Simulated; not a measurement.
# Phonon dispersion of AlAs

AlAs (space group F4̄3m, No. 216), a = 5.670 Å. The phonons were computed with PBE+D3(BJ) in Quantum ESPRESSO and phonopy by finite displacements in a 3 × 3 × 3 supercell (a plane-wave cutoff of 544 eV and 6 × 6 × 6 k-points for the unit cell), at the computed lattice constants. Acoustic and optical branches have colours of their own. The density of states beside it is slightly smoothed.

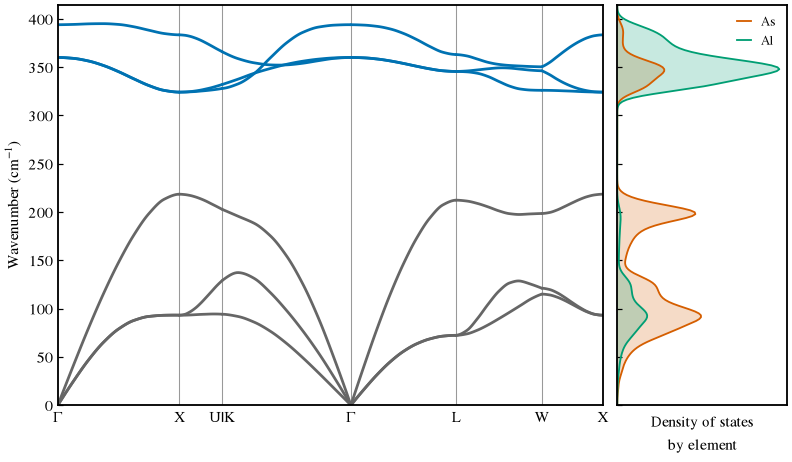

The primitive cell holds two atoms, which makes six branches: three acoustic ones and three optical ones. The top of the dispersion is 395 cm⁻¹, reached between Γ and X, about 37 % of the way from Γ. Between 218 and 324 cm⁻¹ there are no modes; this gap parts the acoustic from the optical branches. Under the gap As carries about 80 % of the kinetic energy, over it Al carries about 80 %. Half of the modes lie below 218 cm⁻¹, and the density of states is highest near 348 cm⁻¹. At 300 K the thermal energy kT corresponds to 209 cm⁻¹; the harmonic heat capacity then reaches 88 % of the classical 3R per mole of atoms. The zero-point energy comes to 44.1 meV per atom. The LO–TO splitting is included. It puts the highest mode at Γ, approached from X, at 394 cm⁻¹; without it all modes there would lie at 360 cm⁻¹ or below.

Measured cost of this study's runs, whether or not they are used above (PBE+D3(BJ), AlAs, cutoff 40 Ry), on shared hosts:

| program | run | atoms | k-mesh | supercell | hardware | runs | wall time |
| --- | --- | --- | --- | --- | --- | --- | --- |
| Quantum ESPRESSO's pw.x | SCF | 2 | 6×6×6 | – | 4 MPI ranks of Arm Neoverse N1 | 1 | 2.8 s |
| Quantum ESPRESSO's pw.x | cell relaxation | 2 | 8×8×8 | – | 4 MPI ranks of Arm Neoverse N1 | 1 | 14 s |
| Quantum ESPRESSO's pw.x | SCF | 2 | 8×8×8 | – | 4 MPI ranks of Arm Neoverse N1 | 1 | 4.3 s |
| Quantum ESPRESSO's d3hess.x | Hessian of the dispersion term | 2 | 8×8×8 | – | 1 thread of Arm Neoverse N1 | 1 | 2.5 s |
| Quantum ESPRESSO's ph.x | phonons by linear response | 2 | 8×8×8 | – | 4 MPI ranks of Arm Neoverse N1 | 1 | 47 s |
| Quantum ESPRESSO's pw.x | SCF | 54 in the unit cell | 2×2×2 | 3×3×3 | 2 MPI ranks of Arm Neoverse N1 | 2 | 39 to 40 min each |

Each time is that of one step. Some steps read the files of earlier runs, which need not all be listed here.

[This study's Quantum ESPRESSO runs used version 7.5.]
